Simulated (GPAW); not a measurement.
# CsPbCl3: what the settings do to the optical spectrum, part 2 of 2

How far do the settings move the optical read-outs of CsPbCl3?

GPAW 26.7.0; DFT, PBE, plane-wave PAW (GPAW data sets), scalar-relativistic, RPA, optical limit.

So far. Step 6 (Scissors of 1.2 eV): ε∞ goes from 3.93 to 3.40 and the main peak goes from 3.62 to 4.82 eV, at about the same cost with the bands' step included (this step alone took 72 s, against 74 s).

## Step 7: Scissors of 1.6 eV (continued)

The Im ε has structure finer than the step of the table below, so its rows give means over 1 eV, whole bins alone (the curve runs from 0 to 14.0 eV). Peaks (eV: height): base run 2.4: 1.97, 3.0: 3.20, 3.6: 3.74, 4.4: 3.18, 8.0: 2.14, 11.2: 1.91; scissors of 1.6 eV 4.0: 1.95, 4.7: 3.23, 5.2: 3.74, 6.0: 3.19, 9.6: 2.15, 12.8: 1.94.

The runs together. The Im ε by photon energy; means over each step:

| photon energy (eV) | base run | scissors of 1.6 eV |
| --- | --- | --- |
| 1 | 0.0781 | 0.0172 |
| 2 | 0.818 | 0.0467 |
| 3 | 2.09 | 0.260 |
| 4 | 2.89 | 1.22 |
| 5 | 2.71 | 2.82 |
| 6 | 2.37 | 2.70 |
| 7 | 1.83 | 2.76 |
| 8 | 1.88 | 2.05 |
| 9 | 1.58 | 1.71 |
| 10 | 1.08 | 1.97 |
| 11 | 1.54 | 1.30 |
| 12 | 1.23 | 1.17 |
| 13 | 1.32 | 1.54 |

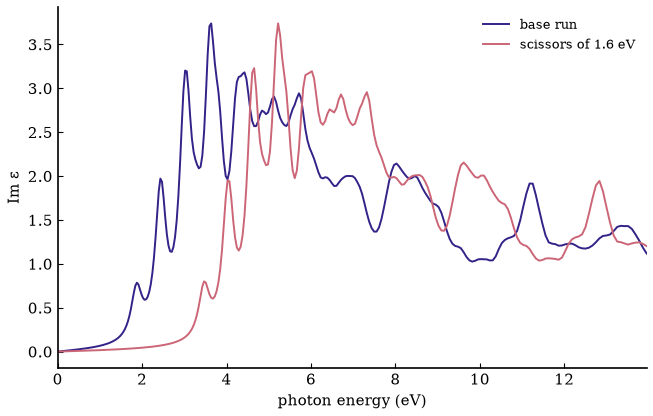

Im ε against photon energy.

ε∞ goes from 3.93 to 3.27 and the main peak goes from 3.62 to 5.22 eV, at about the same cost with the bands' step included (this step alone took 72 s, against 74 s).

## Step 8: Scissors of 2 eV

Input file df.py:

```python
from gpaw.response.df import DielectricFunction

df = DielectricFunction('full.gpw', frequencies={'type': 'nonlinear', 'domega0': 0.03, 'omega2': 8},
                        ecut=50,
                        eta=0.15,
                        nbands=145,
                        eshift=2.0,
                        txt='df.txt')
for direction in ['x']:
    df.get_dielectric_function(xc='RPA', direction=direction, filename=f'df_{direction}.csv')
```

On the command line:

```sh
OMP_NUM_THREADS=1 python df.py
```

Numbers of over 12 decimals in the logs are rounded to 6 here.

The program printed:

```text
Using integrator: PointIntegrator
NonLinearFrequencyDescriptor(from 0.000 to 63.145 eV, 494 points)
Nonperiodic BCs:  [False False False]
Using integrator: PointIntegrator
NonLinearFrequencyDescriptor(from 0.000 to 63.145 eV, 494 points)
Nonperiodic BCs:  [False False False]

Calculating chi0 body with:
    Ground state adapter containing:
    Number of spins: 1
    Number of kpoints: 216
    Number of irreducible kpoints: 20
    Number of completely occupied states: 22
    Number of partially occupied states: 22

    Linear response parametrization:
    q_c: [0.0, 0.0, 0.0]
[...]
Calculating chi0 optical extensions with:
    Ground state adapter containing:
    Number of spins: 1
    Number of kpoints: 216
    Number of irreducible kpoints: 20
    Number of completely occupied states: 22
    Number of partially occupied states: 22

    Linear response parametrization:
    Number of frequency points: 494
    Planewave cutoff: 50.0
    Number of bands: 145
    Number of planewaves: 147
    Broadening (eta): 0.15
Integrating chi0 head and wings.

Symmetries of q_c:
    Direct symmetries (Uq -> q): 48
    Indirect symmetries (TUq -> q): 0
In total 48 allowed symmetries.

20 groups of equivalent kpoints. 90.740741% reduction.

Integral kind: spectral function wings
```

Run time: 72 s. Hardware: 1 thread of Arm Neoverse V1, shared host; peak memory 0.79 GiB.

Read-outs, printed or worked out from the files:

| Property | Result |
| --- | --- |
| electronic dielectric constant ε∞, mean over x, y and z (by symmetry where fewer were run) | 3.154 |
| main peak of Im epsilon, first axis | 5.624 eV |

The Im ε has structure finer than the step of the table below, so its rows give means over 1 eV, whole bins alone (the curve runs from 0 to 14.0 eV). Peaks (eV: height): base run 2.4: 1.97, 3.0: 3.20, 3.6: 3.74, 4.4: 3.18, 8.0: 2.14, 11.2: 1.91; scissors of 2 eV 4.4: 1.95, 5.0: 3.23, 5.6: 3.74, 6.4: 3.21, 10.0: 2.16, 13.3: 1.93.

The runs together. Im ε against photon energy; means over each step:

| photon energy (eV) | base run | scissors of 2 eV |
| --- | --- | --- |
| 1 | 0.0781 | 0.0136 |
| 2 | 0.818 | 0.0343 |
| 3 | 2.09 | 0.0976 |
| 4 | 2.89 | 0.832 |
| 5 | 2.71 | 2.11 |
| 6 | 2.37 | 2.91 |
| 7 | 1.83 | 2.73 |
| 8 | 1.88 | 2.38 |
| 9 | 1.58 | 1.84 |
| 10 | 1.08 | 1.89 |
| 11 | 1.54 | 1.60 |
| 12 | 1.23 | 1.09 |
| 13 | 1.32 | 1.56 |

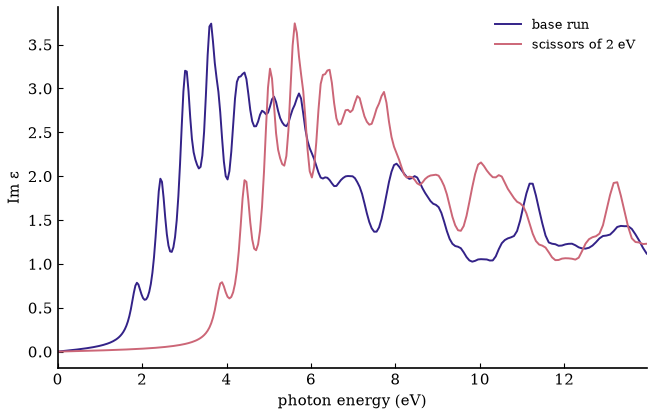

Im ε against photon energy.

ε∞ goes from 3.93 to 3.15 and the main peak goes from 3.62 to 5.62 eV, at about the same cost with the bands' step included (this step alone took 72 s, against 74 s).

## Step 9: Runs side by side

Times include the step that made the bands; memory is that of the last step alone.

Times are for 1 thread of Arm Neoverse V1, shared host. The runs compared:

| no. | run | electronic dielectric constant ε∞, mean over x, y and z (by symmetry where fewer were run) | main peak of Im epsilon, first axis (eV) | time | memory (GiB) |
| --- | --- | --- | --- | --- | --- |
| 1 | dielectric function, RPA | 3.931 | 3.621 | 16 min | 0.79 |
| 2 | scissors of 0.4 eV | 3.720 | 4.023 | 16 min | 0.79 |
| 3 | scissors of 0.8 eV | 3.545 | 4.424 | 16 min | 0.79 |
| 4 | scissors of 1.2 eV | 3.395 | 4.822 | 16 min | 0.79 |
| 5 | scissors of 1.6 eV | 3.267 | 5.225 | 16 min | 0.79 |
| 6 | scissors of 2 eV | 3.154 | 5.624 | 16 min | 0.79 |

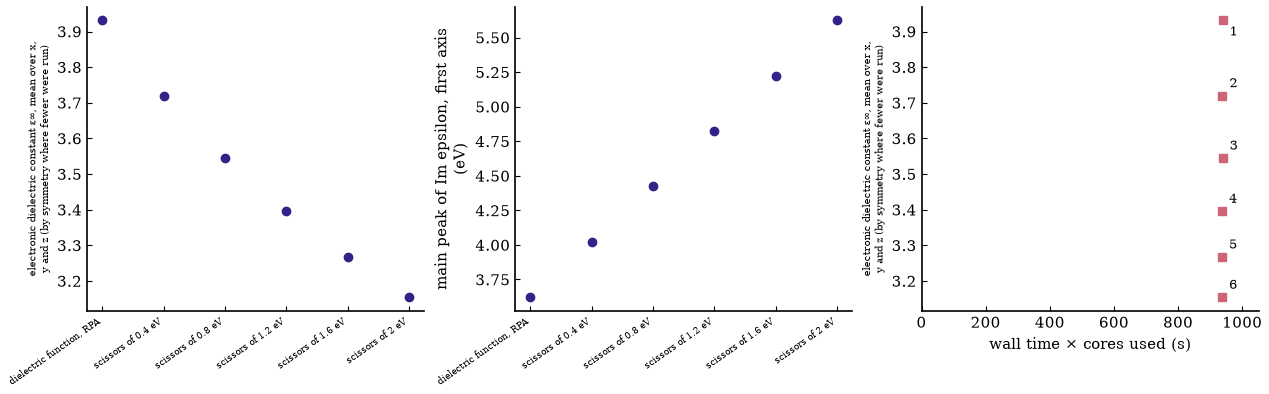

The series as plots; the last panel sets the first result against cost, with the runs numbered as in the table.

## Step 10: What came out

| Property | Result |
| --- | --- |
| electronic dielectric constant ε∞, mean over x, y and z (by symmetry where fewer were run) (RPA) | 3.93 |
| main peak of Im epsilon, first axis | 3.62 eV |

What this shows: ε∞ moves most in “scissors of 2 eV” (-20 %), “scissors of 1.6 eV” (-17 %) and “scissors of 1.2 eV” (-14 %). On the mesh the gap is 1.87 eV and the least direct gap 1.87 eV. Across the runs of step 9 the electronic dielectric constant ε∞, mean over x, y and z (by symmetry where fewer were run) runs from 3.15 (scissors of 2 eV) to 3.93 (dielectric function, RPA). Excitons and phonon-assisted transitions are missing; PBE gaps are as a rule too small, which pulls the onset down and ε∞ up, while the missing spin-orbit coupling works the other way with such heavy atoms. Spin-orbit coupling is left out although heavy atoms are present. The sum runs over mesh points, so small or evenly spaced maxima can still be ripples of the mesh.

[Machine, clock and banner lines and Python warnings are left out of the logs.]

[Logs are printed without paths, hosts, clocks, repeated set-up lines and the standing remarks that a program may print on its own settings, such as how far it seeks lower states.]

[Hosts, paths, dates, database ids (printed as entryN), source tags and the programs' standing remarks are cut or masked in the printed files.]
